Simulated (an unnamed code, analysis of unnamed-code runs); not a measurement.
# A hop of H in BaZrO3 (I4/mcm), charge +1

Wanted: path and barrier of a jump of H in BaZrO3 (I4/mcm) at charge +1. The case: H transfer from O to O, in a cell of 40 host atoms with 1 H put in.

Main program and level: unnamed code; plane-wave PAW DFT, PBEsol; nudged elastic band between two relaxed defect structures at fixed charge in a uniform background.

## 1. The starting structure

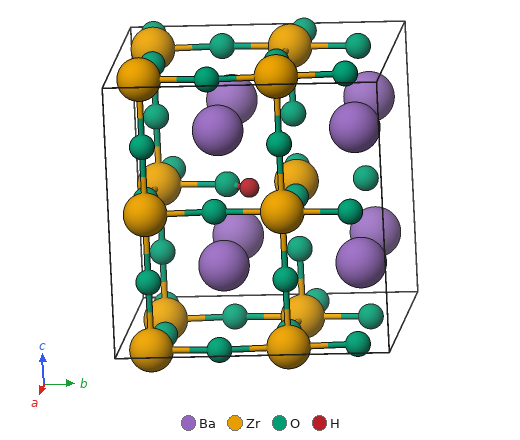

The starting structure, seen slightly off an axis (barium purple, zirconium orange, oxygen teal, hydrogen red). Some periodic images of atoms are drawn too.

The cell holds 41 atoms: 8 Ba, 8 Zr, 24 O and 1 H. Its edges and angles: a = 8.340 Å, b = 8.340 Å, c = 8.380 Å, α = 90.0°, β = 90.0°, γ = 90.0°. It derives from BaZrO3 (space group I4/mcm). Nearest the centre at fractional (0.630, 0.880, 0.500): H41 at 0.49 Å, O32 at 1.40 Å, Zr11 at 1.48 Å, O39 at 1.56 Å, O19 at 2.56 Å, Ba4 at 2.56 Å, O23 at 2.56 Å, Ba8 at 2.56 Å. The cell carries charge +1.

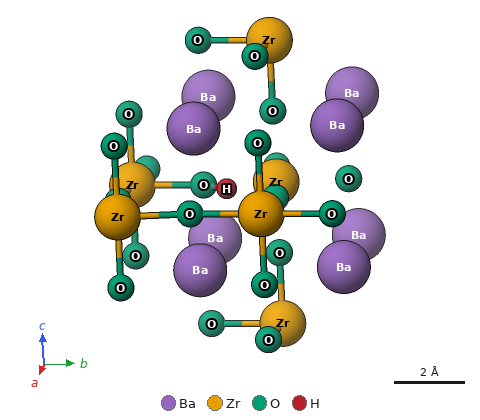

The atoms within 5 Å of the centre.

The cell's shortest repeat is 8.3 Å.

## 2. Relaxation of the start point, charge +1

The ends come first: from an unrelaxed start the top is counted from too high an energy, and the barrier comes out too low. Small random displacements break the symmetry of the ideal sites, so that the defect can distort if it gains by it. The charge of +1 is set by the electron count, and a uniform background keeps the cell neutral.

The input, qp1_c40k1s.start/input.yaml:

```yaml
crystal:
  lattice:
    - [5.89717351, 5.89717351, 0.0]
    - [-5.89717351, 5.89717351, 0.0]
    - [0.0, 0.0, 8.38025348]
  atoms:
    - { symbol: Ba, position: [0.25, 0.25, 0.25] }
    - { symbol: Ba, position: [0.25, 0.75, 0.75] }
    - { symbol: Ba, position: [0.75, 0.25, 0.75] }
    - { symbol: Ba, position: [0.75, 0.75, 0.25] }
    - { symbol: Ba, position: [0.25, 0.25, 0.75] }
    - { symbol: Ba, position: [0.25, 0.75, 0.25] }
    - { symbol: Ba, position: [0.75, 0.25, 0.25] }
    - { symbol: Ba, position: [0.75, 0.75, 0.75] }
    - { symbol: Zr, position: [0.0, 0.0, 0.0] }
    - { symbol: Zr, position: [0.0, 0.5, 0.5] }
    - { symbol: Zr, position: [0.5, 0.0, 0.5] }
    - { symbol: Zr, position: [0.5, 0.5, 0.0] }
    - { symbol: Zr, position: [0.0, 0.0, 0.5] }
    - { symbol: Zr, position: [0.0, 0.5, 0.0] }
    - { symbol: Zr, position: [0.5, 0.0, 0.0] }
    - { symbol: Zr, position: [0.5, 0.5, 0.5] }
    - { symbol: O, position: [0.0, 0.0, 0.75] }
    - { symbol: O, position: [0.0, 0.5, 0.25] }
    - { symbol: O, position: [0.5, 0.0, 0.25] }
    - { symbol: O, position: [0.5, 0.5, 0.75] }
    - { symbol: O, position: [0.0, 0.0, 0.25] }
    - { symbol: O, position: [0.0, 0.5, 0.75] }
    - { symbol: O, position: [0.5, 0.0, 0.75] }
    - { symbol: O, position: [0.5, 0.5, 0.25] }
    - { symbol: O, position: [0.47605345, 0.25, 0.5] }
    - { symbol: O, position: [0.47605345, 0.75, 0.0] }
    - { symbol: O, position: [0.97605345, 0.25, 0.0] }
    - { symbol: O, position: [0.97605345, 0.75, 0.5] }
    - { symbol: O, position: [0.02394655, 0.25, 0.5] }
    - { symbol: O, position: [0.02394655, 0.75, 0.0] }
    - { symbol: O, position: [0.52394655, 0.25, 0.0] }
    - { symbol: O, position: [0.52394655, 0.75, 0.5] }
    - { symbol: O, position: [0.25, 0.47605345, 0.0] }
    - { symbol: O, position: [0.25, 0.97605345, 0.5] }
    - { symbol: O, position: [0.75, 0.47605345, 0.5] }
    - { symbol: O, position: [0.75, 0.97605345, 0.0] }
    - { symbol: O, position: [0.25, 0.02394655, 0.0] }
    - { symbol: O, position: [0.25, 0.52394655, 0.5] }
    - { symbol: O, position: [0.75, 0.02394655, 0.5] }
    - { symbol: O, position: [0.75, 0.52394655, 0.0] }
    - { symbol: H, position: [0.590967, 0.837471, 0.5] }
total_charge: 1
basis:
  ecutwfc: 420
  xc_grid: 2
hamiltonian:
  xc: pbesol
kpoints:
  mp_grid: { grid: [1, 1, 1], shift: [0.25, 0.25, 0.25] }
scf:
  occupations: { method: fixed }
  max_iter: 100
output:
  forces: true
relax:
  f_tol: 0.02
  max_steps: 70
  random_displacement: { amplitude: 0.03, seed: 5720 }
```

Command:

```sh
dft run input.yaml --threads 32 --pin off --max-ram 84787MiB --backend cuda --events-out ev --progress --plain --runs-dir out --max-vram 78GiB
```

Numbers of over 12 decimals in the logs are rounded to 6 here.

The program printed:

```text
[... repeated set-up lines and file paths are left out, and long positions are rounded to six places ...]
The last accepted step is kept in <dir> (removed where the run ends without a failure and the disk answers)
Engine: dft, aarch64-unknown-linux-gnu
Pseudopotentials: kind: paw
Pseudopotential: Ba, paw, valence charge 10, recommended cutoff 420 eV (normal), Ba.paw
Pseudopotential: Zr, paw, valence charge 12, recommended cutoff 420 eV (normal), Zr.paw
Pseudopotential: O, paw, valence charge 6, recommended cutoff 420 eV (normal), O.paw
Pseudopotential: H, paw, valence charge 1, recommended cutoff 420 eV (normal), H.paw
Functional definition: PBEsol
  exchange = pbesol_x
  correlation = pbesol_c
[...]
Crystal: 41 atoms, lattice volume = 582.874 Å³
Basis set: ecut = 420 eV, 11397 PW (Γ), exchange–correlation on 120×120×120 points (8 copies of the dense FFT grid, shifted against one another)
Bands: 201, of which v1, the nominal top of the filled ones, is band 160 counted from 1 (159 counted from 0)
Symmetry: 1 space group operations
k-points: 1
Non-local potential: Ba, projectors of the file, l = 0: 3, l = 1: 2, l = 2: 2, l = 3: 2
Non-local potential: Zr, projectors of the file, l = 0: 3, l = 1: 2, l = 2: 2, l = 3: 2
Non-local potential: O, projectors of the file, l = 0: 2, l = 1: 2, l = 2: 1
Non-local potential: H, projectors of the file, l = 0: 2, l = 1: 1
PAW form: soft (Blöchl's): semilocal exchange-correlation on the pseudo side does not see the compensation charge
PAW frozen core: Ba, regenerated for the run's functional, and the local potential with it (the file was generated under x = pbe(κ = 0.804, μ = 0.219515), c = pbe(β = 0.066725))
PAW frozen core: Zr, regenerated for the run's functional, and the local potential with it (the file was generated under x = pbe(κ = 0.804, μ = 0.219515), c = pbe(β = 0.066725))
PAW frozen core: O, regenerated for the run's functional, and the local potential with it (the file was generated under x = pbe(κ = 0.804, μ = 0.219515), c = pbe(β = 0.066725))
PAW one-centre angular grid: Ba, 194 points (default); XC on 64 Gauss nodes
PAW one-centre angular grid: Zr, 590 points (default); XC on 64 Gauss nodes
PAW one-centre angular grid: O, 110 points (default); XC on 64 Gauss nodes
PAW one-centre angular grid: H, 110 points (default); XC on 64 Gauss nodes
Initial density: superposition of atomic densities (neutral atoms scaled as one to the charged cell's electrons: chi_scale 0, normalization atom), corrected by the library's trained network
Initial wavefunctions: pseudopotential atomic-orbital guess
[...]
Functional: x = pbesol(κ = 0.804, μ = 0.123457), c = pbesol(β = 0.046)
SCF iter   1: F=—  HF=-93488.035867 eV  |F-HF|=—  |Δ(HF+E_count)|=         —  Δρ=1.20e-2  dr2=8.35e-1  ethr=1.77e-3  ⟨swp⟩=5.0  Hψ=674  notcnv=0  defer=37
preconditioner: auto → Resta (q_TF=auto, 2.469 Å⁻¹)  ε∞=3.7  [insulator: Δε(μ)=3.193 eV  Ē_g=16.197 eV  n_scr=146 (ndim 8)  ℏωp=26.8 eV  f_vac=0.000  ε∞_Penn≈3.7]
SCF iter   2: F=—  HF=-93487.845287 eV  |F-HF|=—  |Δ(HF+E_count)|=   1.91e-1  Δρ=4.39e-3  dr2=8.11e-2  ethr=2.61e-4  ⟨swp⟩=3.0  Hψ=342  notcnv=0  defer=37
[...]
SCF iter   7: F=-93487.825454 eV  HF=-93487.825457 eV  |F-HF|=3.39e-6  |Δ(HF+E_count)|=   1.84e-6  Δρ=3.39e-5  dr2=5.46e-6  ethr=3.12e-9  ⟨swp⟩=5.0  Hψ=686  notcnv=0
SCF 1 converged in 7 iterations: F = -93487.825454 eV  dr2 = 5.46e-6
  greatest PAW one-centre occupation: 0.996 electrons in one spin orbital (limit 2), on the Zr atom at site 10 (counted from 0), in its partial waves of l = 0
relax step   1: F+E_penalty+E_count = -93487.82545392 eV  Δ(F+E_penalty+E_count) = +0.000e0 eV  max|allowed force component| = 1.109e1 eV/Å  Δτ_max = 0.0000 Å  (7 SCF iters, dr2 threshold 1.00e-5 eV, accepted)
[...]
iter 1 solved again at ethr=4.02e-4 eV; its pass at ethr=3.10e-3 eV (dr2=1.29e0 eV) is discarded
SCF iter   1: F=—  HF=-93490.288404 eV  |F-HF|=—  |Δ(HF+E_count)|=         —  Δρ=1.15e-2  dr2=1.30e0  ethr=4.02e-4  ⟨swp⟩=1.0  Hψ=800  notcnv=0  defer=36
[...]
SCF 2 converged in 7 iterations: F = -93489.933569 eV  dr2 = 6.12e-6
[...]
SCF 3 converged in 6 iterations: F = -93490.630005 eV  dr2 = 1.10e-5
[...]
SCF 4 converged in 5 iterations: F = -93490.799086 eV  dr2 = 3.09e-5
[...]
SCF 5 converged in 6 iterations: F = -93490.829433 eV  dr2 = 1.56e-5
[...]
SCF 6 converged in 5 iterations: F = -93490.850865 eV  dr2 = 2.67e-5
[...]
SCF 7 converged in 6 iterations: F = -93490.857870 eV  dr2 = 1.13e-6
[...]
SCF 8 converged in 7 iterations: F = -93490.858292 eV  dr2 = 4.41e-8
[...]
SCF 9 converged in 7 iterations: F = -93490.858561 eV  dr2 = 1.60e-8
[...]
SCF converged after 7 iterations
[...]
[... 2 atoms left out ...]
  atom  23  O      0.00075973    -0.00511869    -0.00563450
  [... 4 atoms left out ...]
  atom  28  O     -0.00563455     0.00043580    -0.00641021
  [... 3 atoms left out ...]
  atom  32  O     -0.00066615     0.00767109     0.00532199
  [... 6 atoms left out ...]
  atom  39  O      0.00164487     0.00232307    -0.00209635
  [... 1 atom left out ...]
  atom  41  H      0.00289630    -0.01059499    -0.00074596
  max |Σ_I F_I| component: 2.58e-5 eV/Å
--- Relaxed structure (9 steps of the walk, 9 accepted, 0 SCFs on fresh bases) ---
  F+E_penalty+E_count = -93490.85856139 eV   max|allowed force component| = 1.772e-2 eV/Å
  atoms:
    - { symbol: Ba, position: [0.243028, 0.251793, 0.244729] }
    - { symbol: Ba, position: [0.248288, 0.750836, 0.754643] }
    [... 1 atom left out ...]
    - { symbol: Ba, position: [0.757136, 0.747322, 0.230527] }
    [... 3 atoms left out ...]
    - { symbol: Ba, position: [0.758119, 0.746967, 0.769744] }
    [... 2 atoms left out ...]
    - { symbol: Zr, position: [0.488035, 0.015561, 0.499770] }
    [... 1 atom left out ...]
    - { symbol: Zr, position: [-0.005184, -0.003009, 0.499842] }
    [... 5 atoms left out ...]
    - { symbol: O, position: [0.492307, 0.001854, 0.251256] }
    [... 3 atoms left out ...]
    - { symbol: O, position: [0.494429, 0.006081, 0.748483] }
    [... 4 atoms left out ...]
    - { symbol: O, position: [0.963207, 0.748408, 0.498716] }
    [... 3 atoms left out ...]
    - { symbol: O, position: [0.547213, 0.755182, 0.502110] }
    [... 6 atoms left out ...]
    - { symbol: O, position: [0.742162, 0.014915, 0.498665] }
    [... 1 atom left out ...]
    - { symbol: H, position: [0.656338, 0.803062, 0.500326] }
```

Run time: 3.9 s. Hardware: 1 × NVIDIA GB200 with 32 threads of Arm Neoverse V2, shared host; peak memory 1.2 GiB; 18 s of CPU time.

Step by step:

| step | energy less that of the first step (eV) | largest force component (eV/Å) |
| --- | --- | --- |
| 1 | 0.0000 | 11.0913 |
| 2 | -2.1081 | 3.4472 |
| 3 | -2.8046 | 1.1670 |
| 4 | -2.9736 | 0.4659 |
| 5 | -3.0040 | 0.8751 |
| 6 | -3.0254 | 0.1694 |
| 7 | -3.0324 | 0.0522 |
| 8 | -3.0328 | 0.0208 |
| 9 | -3.0331 | 0.0177 |

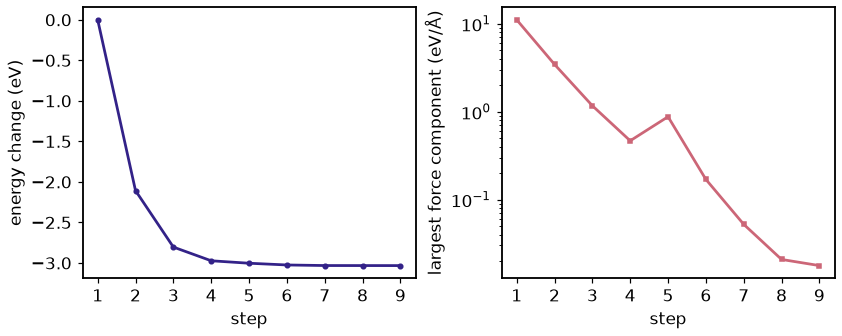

Energy and largest force along the relaxation.

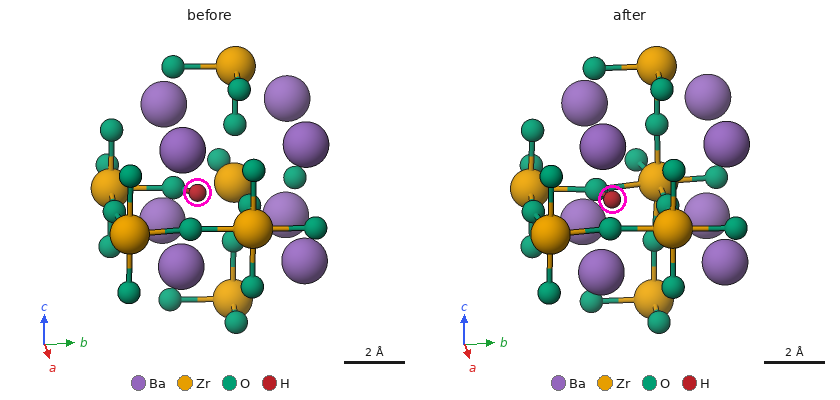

Before and after: the atoms that start within 5 Å of the centre. H41, which moves most, is ringed if it is among them.

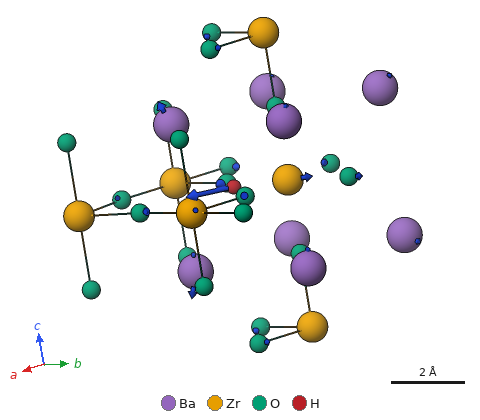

Displacements in the relaxation from the typed sites near the centre, exaggerated, the mean shift taken out; the longest in the cell stands for 0.61 Å.

The atoms that moved most (Å, from the sites as typed, ahead of the random displacement, the mean shift of all atoms taken out):

| atom | dx | dy | dz | length |
| --- | --- | --- | --- | --- |
| H41 | 0.584 | 0.184 | 0.004 | 0.612 |
| O32 | 0.102 | 0.169 | 0.018 | 0.198 |
| Ba8 | 0.061 | 0.031 | 0.166 | 0.180 |
| Ba4 | 0.053 | 0.027 | -0.162 | 0.173 |
| Zr11 | -0.167 | 0.022 | -0.001 | 0.168 |
| O38 | -0.074 | 0.096 | -0.005 | 0.121 |
| O28 | -0.071 | -0.084 | -0.010 | 0.110 |
| O30 | -0.074 | -0.074 | 0.007 | 0.105 |

Neighbours of H41 at the end:

| atom | distance (Å) |
| --- | --- |
| O32 | 0.994 |
| O39 | 1.906 |
| Zr11 | 2.261 |
| Ba4 | 2.457 |
| Ba8 | 2.457 |
| O28 | 2.600 |
| Zr16 | 2.880 |
| O35 | 2.882 |

Read from the output:

| Quantity | Value |
| --- | --- |
| free energy | -93490.8586 eV |
| r.m.s. move of the farther half of the atoms | 0.05992 Å |
| largest move from the ideal geometry of this structure, a common shift of the far atoms taken out | 0.6235 Å |

The relaxation gained 3.033 eV and ended with a largest force component of 0.018 eV/Å.

## 3. Relaxation of the end point, charge +1

The end point is relaxed in the same cell and settings, so that the two energies compare. Atoms more than 3.2 Å from the middle of the hop start where the first relaxation left them, the nearer ones on or close to their ideal places, with small random displacements.

The input, qp1_c40k1s.end/input.yaml:

```yaml
crystal:
  lattice:
    - [5.89717351, 5.89717351, 0.0]
    - [-5.89717351, 5.89717351, 0.0]
    - [0.0, 0.0, 8.38025348]
  atoms:
    - { symbol: Ba, position: [0.24399823, 0.25084691, 0.24481184] }
    - { symbol: Ba, position: [0.24925793, 0.74989, 0.75472557] }
[... 1 atom line left out ...]
    - { symbol: Ba, position: [0.75, 0.75, 0.25] }
[... 3 atom lines left out ...]
    - { symbol: Ba, position: [0.75, 0.75, 0.75] }
[... 2 atom lines left out ...]
    - { symbol: Zr, position: [0.5, 0.0, 0.5] }
[... 1 atom line left out ...]
    - { symbol: Zr, position: [-0.00421441, -0.0039552, 0.49992402] }
[... 2 atom lines left out ...]
    - { symbol: Zr, position: [0.50076834, 0.49428422, 0.4999125] }
[... 2 atom lines left out ...]
    - { symbol: O, position: [0.5, 0.0, 0.25] }
[... 3 atom lines left out ...]
    - { symbol: O, position: [0.5, 0.0, 0.75] }
[... 4 atom lines left out ...]
    - { symbol: O, position: [0.97605345, 0.75, 0.5] }
[... 3 atom lines left out ...]
    - { symbol: O, position: [0.52394655, 0.75, 0.5] }
[... 1 atom line left out ...]
    - { symbol: O, position: [0.24849621, 0.96245831, 0.50062238] }
[... 4 atom lines left out ...]
    - { symbol: O, position: [0.75, 0.02394655, 0.5] }
[... 1 atom line left out ...]
    - { symbol: H, position: [0.669666, 0.923162, 0.5] }
total_charge: 1
basis:
  ecutwfc: 420
  xc_grid: 2
hamiltonian:
  xc: pbesol
kpoints:
  mp_grid: { grid: [1, 1, 1], shift: [0.25, 0.25, 0.25] }
scf:
  occupations: { method: fixed }
  max_iter: 100
output:
  forces: true
relax:
  f_tol: 0.02
  max_steps: 70
  random_displacement: { amplitude: 0.01, seed: 5720 }
```

The program printed:

```text
[...]
Crystal: 41 atoms, lattice volume = 582.874 Å³
Basis set: ecut = 420 eV, 11397 PW (Γ), exchange–correlation on 120×120×120 points (8 copies of the dense FFT grid, shifted against one another)
Bands: 201, of which v1, the nominal top of the filled ones, is band 160 counted from 1 (159 counted from 0)
Symmetry: 1 space group operations
k-points: 1
[...]
SCF iter   1: F=—  HF=-93488.283041 eV  |F-HF|=—  |Δ(HF+E_count)|=         —  Δρ=1.22e-2  dr2=9.01e-1  ethr=1.77e-3  ⟨swp⟩=5.0  Hψ=674  notcnv=0  defer=37
[...]
SCF iter   2: F=—  HF=-93488.076070 eV  |F-HF|=—  |Δ(HF+E_count)|=   2.07e-1  Δρ=4.58e-3  dr2=9.35e-2  ethr=2.81e-4  ⟨swp⟩=3.0  Hψ=337  notcnv=0  defer=39
[...]
SCF iter   7: F=-93488.051671 eV  HF=-93488.051673 eV  |F-HF|=1.78e-6  |Δ(HF+E_count)|=   2.81e-8  Δρ=3.85e-5  dr2=6.61e-6  ethr=3.12e-9  ⟨swp⟩=5.0  Hψ=775  notcnv=0
SCF 1 converged in 7 iterations: F = -93488.051671 eV  dr2 = 6.61e-6
[...]
max |Σ_I F_I| component: 1.15e-5 eV/Å
--- Relaxed structure (10 steps of the walk, 9 accepted, 0 SCFs on fresh bases) ---
  F+E_penalty+E_count = -93490.94611315 eV   max|allowed force component| = 8.510e-3 eV/Å
  atoms:
    - { symbol: Ba, position: [0.247458, 0.255443, 0.245217] }
    - { symbol: Ba, position: [0.247416, 0.746414, 0.758234] }
    [... 1 atom left out ...]
    - { symbol: Ba, position: [0.747276, 0.743165, 0.235645] }
    [... 3 atoms left out ...]
    - { symbol: Ba, position: [0.748291, 0.743516, 0.763790] }
    [... 2 atoms left out ...]
    - { symbol: Zr, position: [0.483851, 0.001882, 0.500155] }
    [... 1 atom left out ...]
    - { symbol: Zr, position: [0.011536, 0.001583, 0.500111] }
    [... 5 atoms left out ...]
    - { symbol: O, position: [0.493265, 0.001149, 0.251441] }
    [... 3 atoms left out ...]
    - { symbol: O, position: [0.498571, 0.001105, 0.748529] }
    [... 4 atoms left out ...]
    - { symbol: O, position: [0.952854, 0.754141, 0.499274] }
    [... 3 atoms left out ...]
    - { symbol: O, position: [0.542795, 0.754397, 0.500023] }
    [... 6 atoms left out ...]
    - { symbol: O, position: [0.747725, 0.019719, 0.497486] }
    [... 1 atom left out ...]
    - { symbol: H, position: [0.746764, 0.900793, 0.498754] }
[key lines of the parts left out:]
SCF converged after 5 iterations
```

Wall time 4.3 s (1 × NVIDIA GB200 with 32 threads); peak memory 1.1 GiB; 22 s of CPU time.

Step by step:

| step | energy less that of the first step (eV) | largest force component (eV/Å) |
| --- | --- | --- |
| 1 | 0.0000 | 9.9060 |
| 2 | -2.2361 | 2.4014 |
| 3 | -2.6790 | 2.6164 |
| 4 | -2.8691 | 0.3158 |
| 5 | -2.5379 | 2.0646 |
| 6 | -2.8855 | 0.1863 |
| 7 | -2.8928 | 0.0707 |
| 8 | -2.8943 | 0.0258 |
| 9 | -2.8944 | 0.0209 |
| 10 | -2.8944 | 0.0085 |

Relaxation step 5 was tried and not accepted.

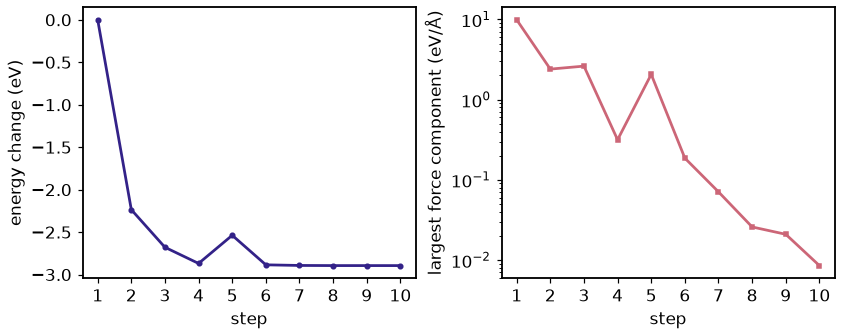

Energy and largest force along the relaxation.

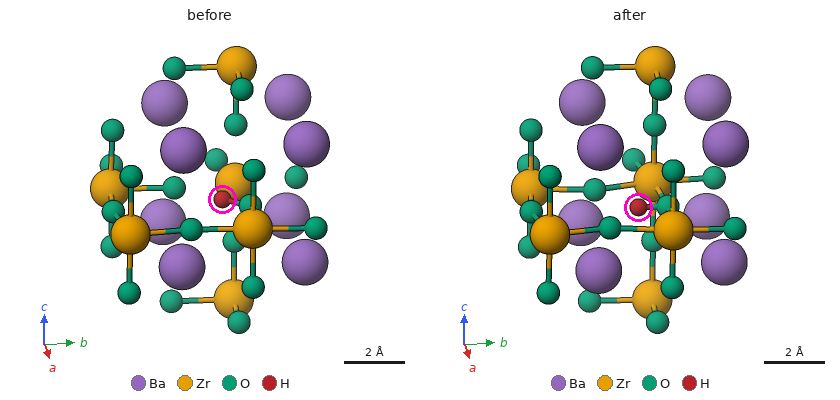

Before and after: the atoms that start within 5 Å of the centre. H41, which moves most, is ringed if it is among them.

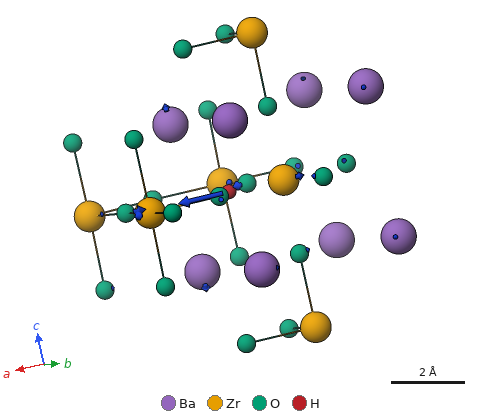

Displacements in the relaxation from the typed sites near the centre, exaggerated; the longest in the cell stands for 0.67 Å.

The atoms that moved most (Å, from the sites as typed, ahead of the random displacement):

| atom | dx | dy | dz | length |
| --- | --- | --- | --- | --- |
| H41 | 0.585 | 0.323 | -0.010 | 0.668 |
| O28 | -0.163 | -0.112 | -0.006 | 0.198 |
| O32 | 0.084 | 0.137 | 0.000 | 0.161 |
| Zr13 | 0.059 | 0.126 | 0.002 | 0.139 |
| Zr11 | -0.108 | -0.084 | 0.002 | 0.137 |
| Ba4 | 0.023 | -0.056 | -0.120 | 0.134 |
| Ba8 | 0.027 | -0.048 | 0.116 | 0.128 |
| Zr16 | -0.061 | 0.054 | 0.002 | 0.082 |

Neighbours of H41 at the end:

| atom | distance (Å) |
| --- | --- |
| O39 | 0.992 |
| O32 | 2.094 |
| O28 | 2.110 |
| Zr11 | 2.349 |
| Zr13 | 2.363 |
| Ba4 | 2.567 |
| Ba8 | 2.579 |
| O23 | 3.060 |
| O17 | 3.071 |
| O19 | 3.077 |
| O21 | 3.088 |

This step gave:

- free energy: -93490.9461 eV
- r.m.s. move of the farther half of the atoms: 0.05255 Å
- largest move from the ideal geometry of this structure, a common shift of the far atoms taken out: 0.6895 Å

The relaxation gained 2.894 eV and ended with a largest force component of 0.0085 eV/Å. The end lies 0.088 eV below the start.

(Continued in part 2 of 2.)

[Logs are printed without paths, hosts, clocks, repeated set-up lines and the standing remarks that a program may print on its own settings, such as how far it seeks lower states.]

[Hosts, paths, dates, database ids (printed as entryN), source tags and the programs' standing remarks are cut or masked in the printed files.]
